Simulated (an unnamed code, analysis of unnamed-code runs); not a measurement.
# Charge state +1 of Ca_Al in AlN (P6_3mc), part 2 of 2

One charge state (+1) of a substitutional impurity in AlN (P6_3mc), run in a cell of 72 host atoms with 1 Al taken out and 1 Ca put in.

unnamed code; plane-wave PAW DFT, PBE; relaxation and single points of a defect supercell at fixed charge in a uniform background.

So far: The starting structure; Relaxing the atoms, PBE.

### Step 3. Single point

Level of this step: plane-wave PAW DFT, PBE; single point of a charged defect supercell on the structure relaxed with PBE; PAW set soft_1 (unnamed code).

Defect states can disperse in a cell of this size, so the energy is taken again at a 2×2×2 shifted mesh, on the relaxed structure. This run also reports how far each state near the gap is spread.

The sampling is now a 2×2×2 shifted mesh.

Input file qp1.point/input.yaml:

```yaml
crystal:
  checkpoint: "../qp1.relax_smeared.run"
  host: checkpoint
total_charge: 1
basis:
  ecutwfc: 420
  xc_grid: 2
hamiltonian:
  xc: pbe
  pseudopotentials: { kind: paw, paw: { folder: soft_1 } }
kpoints:
  mp_grid: { grid: [2, 2, 2], shift: [0.5, 0.5, 0.5] }
scf:
  occupations: { method: fermi_dirac, width: 0.01 }
  max_iter: 60
output:
  forces: true
  eigenvalues: true
  charged_corrections:
    epsilon: [4.49, 4.49, 4.72]
    static_epsilon: [8.15, 8.15, 9.65]
    defect_position: [0.444444, 0.555556, 0.499618]
  eigenstates: { localisation: true }
  populations: true
  band_densities: [{ bands: [v1, v1] }, { bands: [c1, c1] }]
  write_density: true
  write_potential: true
  volumetric_format: npy
checkpoint:
  read: "../qp1.relax_smeared.run"
  write: "../qp1.point.run"
  compress: false
  write_wavefunctions: false
  write_every: 100000
```

Started as:

```
$ dft run input.yaml --threads 4 --pin off --max-ram 7536MiB --backend cpu --events-out ev --progress --plain --runs-dir out
```

Numbers of over 12 decimals in the logs are rounded to 6 here.

The log of the run:

```text
[...]
crystal.checkpoint: the structure is that of <dir>, a `relax` run, at its step 7: its result, under pbe at a charge of 1 e; 72 atoms read, 0 with a starting moment; crystal.structure_sha256 for this input is
[...]
Crystal: 72 atoms, lattice volume = 766.132 Å³
Basis set: ecut = 420 eV, 14913 PW (Γ), exchange–correlation on 128×128×144 points (8 copies of the dense FFT grid, shifted against one another)
Bands: 219, of which v1, the nominal top of the filled ones, is band 147 counted from 1 (146 counted from 0)
Symmetry: 1 space group operations
[...]
k-points: 4 of 8 (time reversal used)
[...]
Stability of the state it starts from, as read at its close in the unpolarized treatment: not read negative (Ritz values of 1 − χ₀K, real part plus size of imaginary part, from 1.2 to 1.2, by its mixing steps under no symmetry)
[...]
iter 1 solved again at ethr=2.55e-4 eV; its pass at ethr=3.10e-3 eV (dr2=7.50e-1 eV) is discarded
[...]
SCF iter  13: F=-34555.454691 eV  HF=-34555.454691 eV  |F-HF|=5.50e-8  |Δ(HF+E_count)|=   2.89e-8  Δρ=1.52e-6  dr2=6.23e-8  ethr=3.40e-11  ⟨swp⟩=12.0  Hψ=4834  notcnv=0
SCF 1 converged in 13 iterations: F = -34555.454691 eV  dr2 = 6.23e-8
[...]
SCF converged after 13 iterations
Free energy (F): -34555.454691 eV
[...]
Internal energy: -34555.433945 eV  (E = F + TS)
E sigma→0 (E₀):  -34555.444318 eV
Entropy (-TS):   -0.020746 eV (-0.288 meV/atom)
Fermi energy:    7.012075 eV
[...]
--- Forces (eV/Å), atoms counted from 1 ---
  atom   1  Al     0.00491902    -0.01478688     0.07601622
  atom   2  Al     0.08393032    -0.14987598     0.20476188
  [... 8 atoms left out ...]
  atom  11  N     -0.00289270    -0.00041124    -0.01790218
  [... 1 atom left out ...]
  atom  13  Al    -0.16664786    -0.09417746     0.13250933
  [... 12 atoms left out ...]
  atom  26  Al    -0.08165334    -0.14606350     0.21123370
  [... 7 atoms left out ...]
  atom  34  Ca    -0.02300939     0.00887857     0.10672920
  atom  35  N      0.02261935    -0.00483175    -0.03624707
  atom  36  N      0.00511149    -0.00126434    -0.02546085
  atom  37  Al     0.17096318    -0.09929975     0.13495406
  [... 2 atoms left out ...]
  atom  40  N     -0.00420167     0.00331559    -0.24748035
  [... 2 atoms left out ...]
  atom  43  N      0.00913843     0.00000552    -0.01472582
  [... 1 atom left out ...]
  atom  45  Al    -0.00189968     0.18922066     0.12921203
  [... 27 atoms left out ...]
  max |Σ_I F_I| component: 3.35e-5 eV/Å
[...]
F Makov-Payne    = n/a  (the rows are of the electrons' constant alone; dft place-levels tells what screens the charge)
[...]
--- Band table (eV) ---
[...]
[... further k-points left out ...]
--- Löwdin populations: 72 sites ---
  site symbol       q [e]
     0     Al      1.9130
     1     Al      1.9454
  [... 8 atoms left out ...]
    10      N      6.0038
  [... 1 atom left out ...]
    12     Al      1.9463
  [... 12 atoms left out ...]
    25     Al      1.9456
  [... 7 atoms left out ...]
    33     Ca      8.1740
    34      N      6.0060
    35      N      5.9830
    36     Al      1.9462
  [... 2 atoms left out ...]
    39      N      6.0370
  [... 2 atoms left out ...]
    42      N      6.0021
  [... 1 atom left out ...]
    44     Al      1.9464
  [... 27 atoms left out ...]
  spilling = 0.008167 (of n_electrons = 294.000000)
--- Band densities, each state counted as filled ---
  window                                       electrons  max residual (eV)  cut levels
  bands: [v1, v1]                               2.000000             1.6e-9           0
  bands: [c1, c1]                               2.000000             9.0e-9           0
```

Run time: 66 s. Hardware: 4 threads of Arm Neoverse V1, shared host; peak memory 3.1 GiB.

Under PBE at a 2×2×2 shifted mesh the largest force component on this structure is 0.25 eV/Å, so it isn't at rest in these settings.

From eigenstates.tsv, first k-point; energies on the run's zero. The participation number counts the atoms that a state is spread over, of 72; bands count from 0.

| spin | band | energy (eV) | occupation | participation | largest share on | share |
| --- | --- | --- | --- | --- | --- | --- |
| both | 141 | 6.607 | 2.00 | 32.6 | N40 | 0.09 |
| both | 142 | 6.659 | 2.00 | 41.0 | N23 | 0.04 |
| both | 143 | 6.723 | 2.00 | 38.7 | N11 | 0.07 |
| both | 144 | 6.776 | 2.00 | 25.3 | N43 | 0.13 |
| both | 145 | 6.836 | 2.00 | 32.9 | N11 | 0.10 |
| both | 146 | 7.012 | 1.02 | 10.5 | N40 | 0.26 |
| both | 147 | 7.032 | 0.23 | 8.4 | N35 | 0.27 |
| both | 148 | 12.048 | 0.00 | 21.5 | Ca34 | 0.17 |
| both | 149 | 12.248 | 0.00 | 40.7 | Ca34 | 0.10 |
| both | 150 | 12.355 | 0.00 | 57.9 | Ca34 | 0.06 |
| both | 151 | 12.447 | 0.00 | 48.8 | Ca34 | 0.08 |

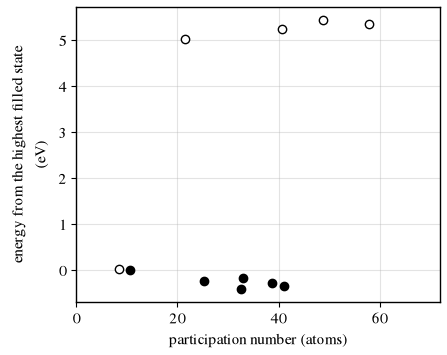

States next to the filling edge at the first k-point: energy against spread. Filled marks are occupied, open marks empty.

Löwdin populations of the atoms near the centre, and their excess over far atoms of the same element, which can also hold differences between inequivalent host sites (the log counts sites from 0):

| atom | distance from the centre (Å) | electrons | excess |
| --- | --- | --- | --- |
| Ca34 | 0.08 | 8.174 | - |
| N40 | 2.21 | 6.037 | 0.036 |
| N35 | 2.21 | 6.006 | 0.005 |
| N11 | 2.22 | 6.004 | 0.003 |
| N43 | 2.23 | 6.002 | 0.001 |
| N36 | 3.03 | 5.983 | -0.018 |
| Al37 | 3.15 | 1.946 | 0.035 |
| Al13 | 3.15 | 1.946 | 0.035 |

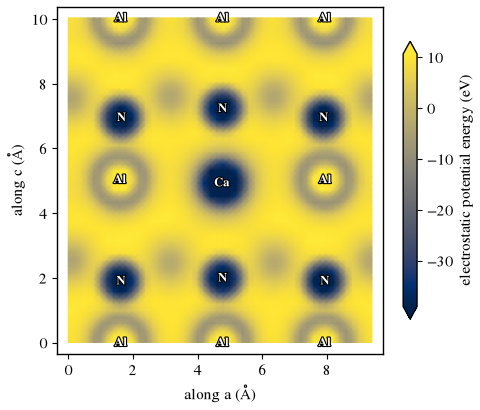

Electrostatic potential energy in the ac plane at fractional y = 0.556, through the centre, with atoms of Al and N and Ca within 0.45 Å of it. With pseudopotentials it is smooth inside the atoms' cores, unlike the true potential.

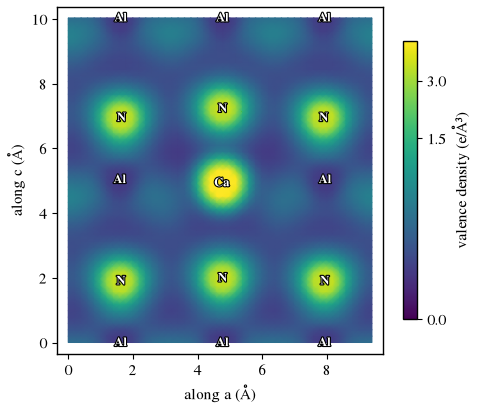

Valence density in the ac plane at fractional y = 0.556, through the centre, with atoms of Al and N and Ca within 0.45 Å of it. It is the smooth field of the valence electrons, not physical close to the nuclei. The colour scale is stretched toward low values.

From the caveats of place-levels on the PBE run of this state at a 2×2×2 shifted mesh, each cut to its opening words:

- charge +1: it parts from the run at its places by a charge that spreads by about 2.5 Å along one vector (1.7 Å or more is wide), by its potential at epsilon [4.49, 4.49, [...]
- charge +1: its alignment with the host at atomic sites is doubtful: the mean over the far sites moves by -0.0848 eV from their farther parts to their nearer, more than [...]
- charge +1: the host's ions (past the first shell or, of a walk that freed a part, those that it held) aren't shown at rest: they stand up to 0.089 Å off their sites, 1.98 [...]
- charge +1: its sublattices stand up to 0.0071 Å off the host's, which by the two runs' forces adds about +0.01 eV to its energy against the host's, and moves the band [...]
- charge +1: its displacements don't fall off away from the defect: farther atoms stand 0.018 Å off the host's places

### Step 4. Summary of results

| Quantity | Value |
| --- | --- |
| charge | +1 |
| total moment | none, the run has no spin polarisation |
| energy over the lowest state of this charge, uncorrected | 0.24 eV |
| energy gained in the first finished relaxation of this state as set up | 4.93 eV, from the randomly displaced start |
| largest displacement from the ideal sites | 0.32 Å |
| neighbours of Ca34 | N 2.19, N 2.19, N 2.19, N 2.30, N 2.94, Al 3.11, Al 3.11, Al 3.11 Å |
| move of Ca34 off its site | 0.09 Å |
| states at the filling edge | filled in part |

What this shows: At charge +1 the cell relaxes by 4.93 eV from its start (a figure that depends in part on that start) in its first finished relaxation; after the last one (PBE) atoms stand up to 0.32 Å from the ideal sites. place-levels (PBE) holds charge +1 at 2 μB (lowest) and 0 μB (0.22 eV over the lowest), and puts (+1/0) at 0.00 eV (with band filling) above the valence top, with a gap of 4.02 eV. Another run of this charge, with another spin or start, lies 0.24 eV lower under PBE at a 2×2×2 shifted mesh, so this is not the ground state. The energy fell by 4.933 eV from the randomly displaced start; against the sites as typed, N43 ends farthest off, by 0.32 Å, once the mean shift is taken out. Under PBE at a 2×2×2 shifted mesh, some levels at the filling edge are filled in part, under a smearing of 0.01 eV. Limits: PBE makes the gap too small and tends to spread out bound carriers; force components of up to 0.25 eV/Å remain in a run at the final settings.

[Logs are printed without paths, hosts, clocks, repeated set-up lines and the standing remarks that a program may print on its own settings, such as how far it seeks lower states.]

[Hosts, paths, dates, database ids (printed as entryN), source tags and the programs' standing remarks are cut or masked in the printed files.]

[A defect's name tells the site on which it was built; relaxed atoms can leave that site.]

[For some hosts the program warned that the k-mesh of the response run may be too coarse for force constants and the static dielectric constant; such warnings are not shown here.]
